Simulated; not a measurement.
## Geometry relaxation, with input and output: CH₃OSi₂ (charge −1)

- system: CH₃OSi₂, charge −1
- method: RKS PBE0-D4/def2-TZVPD

Figures and captions count atoms from 1; the log counts them from 0 in places.

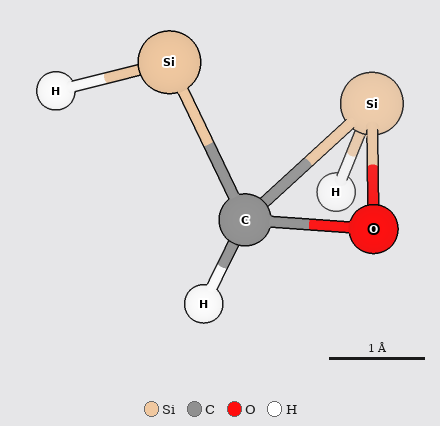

*The input geometry (ball-and-stick view, seen at a tilt).*

Bond lengths as drawn: C–H 1.12 Å, C–O 1.38 Å, C–Si 1.86 to 2.10 Å, H–Si 1.56 to 1.57 Å and O–Si 1.86 Å.

**Key numbers**

```json
{"quantity": "outcome", "value": "converged"}
{"quantity": "total energy", "value": "−18879.2613 eV"}
{"quantity": "mean-field energy", "value": "−18879.0718 eV"}
{"quantity": "dispersion energy", "value": "−0.1894 eV"}
{"quantity": "SCF solution under orbital rotations", "value": "stable"}
{"quantity": "largest force (length of the vector) at the end", "value": "0.004 eV/Å"}
{"quantity": "hardware", "value": "2 threads of Arm Neoverse V2, 23 GiB of memory available, shared host"}
{"quantity": "wall time", "value": "34 s (CPU time 66 s)"}
{"quantity": "peak memory", "value": "0.45 GiB"}
```

**The input**
```yaml
crystal:
  periodic: [false, false, false]
  atoms:
    - {symbol: Si, position_ang: [-0.267495, 1.285711, 0.372302]}
    - {symbol: C, position_ang: [-0.221185, -0.555871, 0.083704]}
    - {symbol: Si, position_ang: [1.586679, -0.322072, 1.129007]}
    - {symbol: O, position_ang: [0.041960, -1.352901, 1.175176]}
    - {symbol: H, position_ang: [0.038116, 1.617583, -1.125178]}
    - {symbol: H, position_ang: [-0.193143, -1.095547, -0.894827]}
    - {symbol: H, position_ang: [2.217437, -0.977310, -0.152421]}
basis:
  gaussian: {orbitals: def2-TZVPD}
total_charge: -1
hamiltonian: {xc: pbe0, dispersion: d4}
relax: {f_tol: 0.005, max_steps: 200}
```

Command:
```bash
dft run in.yaml --threads 2 --pin off --events-out ev --progress --plain --max-ram 4352MiB
```

**Log**
```
Functional definition: PBE0
  name "PBE0"
  cite "Adamo & Barone, J. Chem. Phys. 110, 6158 (1999) doi:10.1063/1.478522"
  cite "Perdew, Burke & Ernzerhof, Phys. Rev. Lett. 77, 3865 (1996) doi:10.1103/PhysRevLett.77.3865"
  parent pbe
  parameter a = 0.25
  parameter kappa = 0.804
  parameter beta = 0.06672455060314922
  exchange = (1 - a)*pbe_x(kappa = kappa, mu = beta*pi^2/3) + a*exact_x
  correlation = pbe_c(beta = beta)
1103 factors; their error is unknown
mean field evaluation 1: about -18878.1923 eV, gradient 1.7e1 eV
mean field evaluation 2: about -18877.8795 eV, gradient 2.0e1 eV
mean field evaluation 4: about -18878.9893 eV, gradient 1.3e0 eV
mean field evaluation 8: about -18879.0086 eV, gradient 2.7e-1 eV
mean field evaluation 16: about -18879.0087 eV, gradient 2.6e-5 eV
mean field -18879.00868820 eV, -693.7907726396 hartree, gradient 2.6e-5 eV, S^2 0.000000; 0 other end points of the search recorded, 0 dependent functions left out
the calculation of the forces begins
reference -18879.00872433 eV, -693.7907739675 hartree; 23, 23 occupied and 167, 167 virtual orbitals, 1103 factors
relax step   1: F+E_penalty+E_count = -18879.20127143 eV  Δ(F+E_penalty+E_count) = +0.000e0 eV  max|allowed force component| = 7.708e-1 eV/Å  Δτ_max = 0.0000 Å  (30 SCF iters, accepted)
these checks for a lower state are left out or cut short: starts, cluster_reference, orbital_swaps, neighbouring_geometries, increment
1103 factors; their error is unknown
mean field -18879.04964581 eV, -693.7922778042 hartree, gradient 9.0e-6 eV, S^2 0.000000; 0 other end points of the search recorded, 0 dependent functions left out
the calculation of the forces begins
reference -18879.04968202 eV, -693.7922791347 hartree; 23, 23 occupied and 167, 167 virtual orbitals, 1103 factors
relax step   2: F+E_penalty+E_count = -18879.24024411 eV  Δ(F+E_penalty+E_count) = -3.897e-2 eV  max|allowed force component| = 5.424e-1 eV/Å  Δτ_max = 0.0334 Å  (35 SCF iters, accepted)
these checks for a lower state are left out or cut short: starts, cluster_reference, orbital_swaps, neighbouring_geometries, increment
1103 factors; their error is unknown
mean field -18879.06960756 eV, -693.7930113848 hartree, gradient 8.9e-6 eV, S^2 0.000000; 0 other end points of the search recorded, 0 dependent functions left out
the calculation of the forces begins
reference -18879.06964378 eV, -693.7930127160 hartree; 23, 23 occupied and 167, 167 virtual orbitals, 1103 factors
relax step   3: F+E_penalty+E_count = -18879.25870723 eV  Δ(F+E_penalty+E_count) = -1.846e-2 eV  max|allowed force component| = 1.904e-1 eV/Å  Δτ_max = 0.0222 Å  (35 SCF iters, accepted)
these checks for a lower state are left out or cut short: starts, cluster_reference, orbital_swaps, neighbouring_geometries, increment
1103 factors; their error is unknown
mean field evaluation 32: about -18879.0554 eV, gradient 9.1e-1 eV
mean field -18879.07139264 eV, -693.7930769854 hartree, gradient 8.4e-6 eV, S^2 0.000000; 0 other end points of the search recorded, 0 dependent functions left out
the calculation of the forces begins
reference -18879.07142884 eV, -693.7930783158 hartree; 23, 23 occupied and 167, 167 virtual orbitals, 1103 factors
relax step   4: F+E_penalty+E_count = -18879.26056196 eV  Δ(F+E_penalty+E_count) = -1.855e-3 eV  max|allowed force component| = 1.350e-1 eV/Å  Δτ_max = 0.0087 Å  (36 SCF iters, accepted)
these checks for a lower state are left out or cut short: starts, cluster_reference, orbital_swaps, neighbouring_geometries, increment
1103 factors; their error is unknown
mean field -18879.07175290 eV, -693.7930902248 hartree, gradient 8.4e-6 eV, S^2 0.000000; 0 other end points of the search recorded, 0 dependent functions left out
the calculation of the forces begins
reference -18879.07178907 eV, -693.7930915539 hartree; 23, 23 occupied and 167, 167 virtual orbitals, 1103 factors
relax step   5: F+E_penalty+E_count = -18879.26113975 eV  Δ(F+E_penalty+E_count) = -5.778e-4 eV  max|allowed force component| = 4.137e-2 eV/Å  Δτ_max = 0.0071 Å  (36 SCF iters, accepted)
these checks for a lower state are left out or cut short: starts, cluster_reference, orbital_swaps, neighbouring_geometries, increment
1103 factors; their error is unknown
mean field -18879.07181420 eV, -693.7930924775 hartree, gradient 8.5e-6 eV, S^2 0.000000; 0 other end points of the search recorded, 0 dependent functions left out
the calculation of the forces begins
reference -18879.07185037 eV, -693.7930938067 hartree; 23, 23 occupied and 167, 167 virtual orbitals, 1103 factors
relax step   6: F+E_penalty+E_count = -18879.26120677 eV  Δ(F+E_penalty+E_count) = -6.702e-5 eV  max|allowed force component| = 7.714e-3 eV/Å  Δτ_max = 0.0031 Å  (37 SCF iters, accepted)
these checks for a lower state are left out or cut short: starts, cluster_reference, orbital_swaps, neighbouring_geometries, increment
1103 factors; their error is unknown
mean field -18879.07180534 eV, -693.7930921517 hartree, gradient 8.5e-6 eV, S^2 0.000000; 0 other end points of the search recorded, 0 dependent functions left out
the calculation of the forces begins
reference -18879.07184151 eV, -693.7930934808 hartree; 23, 23 occupied and 167, 167 virtual orbitals, 1103 factors
relax step   7: F+E_penalty+E_count = -18879.26121606 eV  Δ(F+E_penalty+E_count) = -9.291e-6 eV  max|allowed force component| = 3.355e-3 eV/Å  Δτ_max = 0.0010 Å  (35 SCF iters, accepted)
1103 factors; their error is unknown
mean field evaluation 64: about -18878.9457 eV, gradient 6.6e0 eV
```

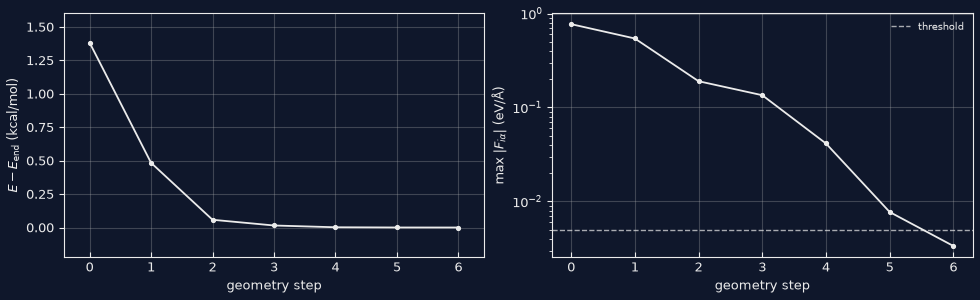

*Progress of the relaxation, step by step (the first geometry is step 0 here and step 1 in the log).*

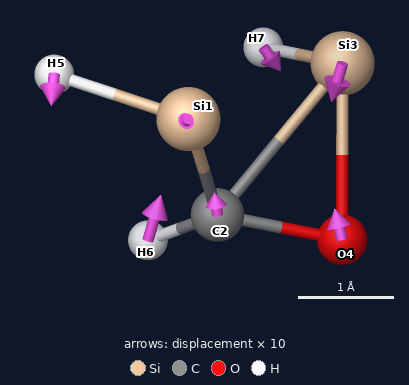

*The starting structure with the displacements as pink arrows, magnified 10 times (ball-and-stick view, seen at a tilt). The two geometries are laid on each other by the best rigid fit.*

The largest move after the best rigid fit is that of H6, 0.052 Å. By element the largest moves are H 0.052 Å, Si 0.045 Å, O 0.034 Å, C 0.025 Å. Among the contacts that change: Si3–O4 1.858 → 1.784 Å, C2–Si3 2.101 → 2.051 Å, Si1–C2 1.865 → 1.832 Å, Si3–H7 1.571 → 1.550 Å. After 6 geometry steps the energy has fallen by 1.38 kcal/mol. Largest force component: 0.77 eV/Å at the start, 0.0034 eV/Å at the end. (Atoms are counted from 1 in the order of the input.)

```
mean field -18879.07180534 eV, -693.7930921517 hartree, gradient 6.1e-5 eV, S^2 0.000000; 1 other end points of the search recorded, 0 dependent functions left out
the calculation of the forces begins
reference -18879.07184151 eV, -693.7930934808 hartree; 23, 23 occupied and 167, 167 virtual orbitals, 1103 factors
Total energy: -18879.26125222 eV, -693.8000541963 hartree
Atom 0 at    -0.266311     1.274210     0.361536 Å, force     0.000323    -0.001489     0.001644 eV/Å
Atom 1 at    -0.206541    -0.535298     0.083317 Å, force    -0.001959     0.002497     0.000191 eV/Å
Atom 2 at     1.558188    -0.353473     1.112789 Å, force    -0.000386     0.000337     0.000573 eV/Å
Atom 3 at     0.065960    -1.329398     1.168286 Å, force     0.001215     0.002042    -0.003354 eV/Å
Atom 4 at     0.002748     1.609600    -1.122338 Å, force     0.000396    -0.000206    -0.000022 eV/Å
Atom 5 at    -0.156595    -1.062984    -0.878240 Å, force     0.000703    -0.002810     0.001020 eV/Å
Atom 6 at     2.204920    -1.003065    -0.137588 Å, force    -0.000291    -0.000371    -0.000051 eV/Å
Dipole moment:    -0.034468    -0.270212    -0.206634 e Å
```

**Trajectory as extended XYZ (Å, eV, eV/Å), 7 frames, from step=1 to step=7**
```
7
Properties=species:S:1:pos:R:3:forces:R:3 step=1 energy=-18879.20127
Si   -0.2675    1.2857    0.3723    0.1512  -0.5507  -0.3256
C    -0.2212   -0.5559    0.0837    0.2352  -0.0513   0.2645
Si    1.5867   -0.3221    1.1290   -0.7558  -0.5132  -0.3483
O     0.0420   -1.3529    1.1752    0.5075   0.7708  -0.5625
H     0.0381    1.6176   -1.1252   -0.0729  -0.0416   0.2317
H    -0.1931   -1.0955   -0.8948    0.0424   0.2779   0.5074
H     2.2174   -0.9773   -0.1524   -0.1077   0.1082   0.2329
7
Properties=species:S:1:pos:R:3:forces:R:3 step=2 energy=-18879.24024
Si   -0.2573    1.2760    0.3668    0.0032  -0.2390  -0.1140
C    -0.2216   -0.5511    0.0865    0.2203   0.0760   0.1225
Si    1.5760   -0.3271    1.1181   -0.5424  -0.3668  -0.1386
O     0.0482   -1.3453    1.1663    0.3802   0.4176  -0.1569
H     0.0248    1.6093   -1.1206   -0.0181  -0.0204   0.0716
H    -0.1671   -1.0786   -0.8828   -0.0281   0.0900   0.1467
H     2.1995   -0.9837   -0.1465   -0.0150   0.0425   0.0687
7
Properties=species:S:1:pos:R:3:forces:R:3 step=3 energy=-18879.25871
Si   -0.2623    1.2694    0.3626   -0.0129   0.0277   0.0218
C    -0.2053   -0.5413    0.0852   -0.0897   0.1334  -0.1490
Si    1.5613   -0.3426    1.1122   -0.0890  -0.0657   0.0395
O     0.0613   -1.3309    1.1616    0.1417  -0.0807   0.1904
H     0.0163    1.6014   -1.1171    0.0005   0.0150  -0.0362
H    -0.1679   -1.0664   -0.8779    0.0227  -0.0134  -0.0328
H     2.1991   -0.9899   -0.1388    0.0267  -0.0163  -0.0337
7
Properties=species:S:1:pos:R:3:forces:R:3 step=4 energy=-18879.26056
Si   -0.2640    1.2716    0.3613   -0.0139   0.0025   0.0137
C    -0.2082   -0.5404    0.0864   -0.0280   0.1074  -0.1350
Si    1.5574   -0.3477    1.1124    0.0070  -0.0210   0.0077
O     0.0661   -1.3311    1.1658    0.0246  -0.0709   0.1149
H     0.0114    1.6076   -1.1207   -0.0044  -0.0074  -0.0053
H    -0.1606   -1.0644   -0.8781    0.0036  -0.0102   0.0101
H     2.2003   -0.9960   -0.1394    0.0111  -0.0004  -0.0060
7
Properties=species:S:1:pos:R:3:forces:R:3 step=5 energy=-18879.26114
Si   -0.2658    1.2738    0.3624   -0.0027  -0.0042  -0.0069
C    -0.2074   -0.5363    0.0842   -0.0037   0.0414  -0.0320
Si    1.5575   -0.3529    1.1125    0.0115   0.0041  -0.0009
O     0.0654   -1.3288    1.1687    0.0024  -0.0357   0.0126
H     0.0044    1.6067   -1.1220   -0.0008   0.0041   0.0018
H    -0.1562   -1.0616   -0.8792   -0.0020  -0.0092   0.0196
H     2.2045   -1.0014   -0.1389   -0.0046  -0.0006   0.0057
7
Properties=species:S:1:pos:R:3:forces:R:3 step=6 energy=-18879.26121
Si   -0.2662    1.2742    0.3615   -0.0009  -0.0035   0.0031
C    -0.2067   -0.5355    0.0835    0.0000   0.0051   0.0007
Si    1.5580   -0.3531    1.1128    0.0036  -0.0019  -0.0009
O     0.0666   -1.3299    1.1683   -0.0053   0.0055  -0.0077
H     0.0028    1.6093   -1.1225   -0.0001  -0.0008   0.0002
H    -0.1572   -1.0623   -0.8786    0.0024  -0.0060   0.0051
H     2.2050   -1.0032   -0.1372    0.0003   0.0015  -0.0004
7
Properties=species:S:1:pos:R:3:forces:R:3 step=7 energy=-18879.26122
Si   -0.2663    1.2742    0.3615    0.0003  -0.0015   0.0016
C    -0.2065   -0.5353    0.0833   -0.0020   0.0025   0.0002
Si    1.5582   -0.3535    1.1128   -0.0004   0.0003   0.0006
O     0.0660   -1.3294    1.1683    0.0012   0.0020  -0.0034
H     0.0027    1.6096   -1.1223    0.0004  -0.0002   0.0000
H    -0.1566   -1.0630   -0.8782    0.0007  -0.0028   0.0010
H     2.2049   -1.0031   -0.1376   -0.0003  -0.0004  -0.0001
```

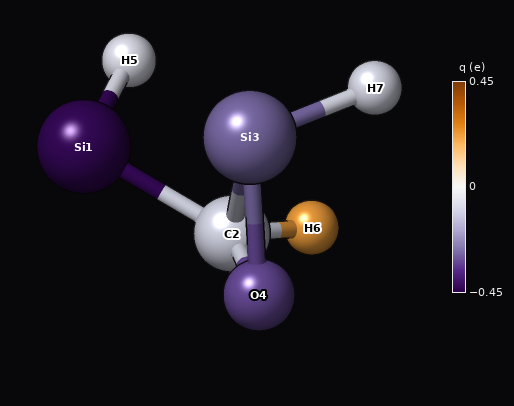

*Mulliken charges, as the colour of each atom (ball-and-stick view, seen at a tilt; atoms are numbered from 1 in the order of the input).*

By element: Si −0.43 to −0.27, C −0.08, O −0.31 and H −0.07 to +0.22 e.
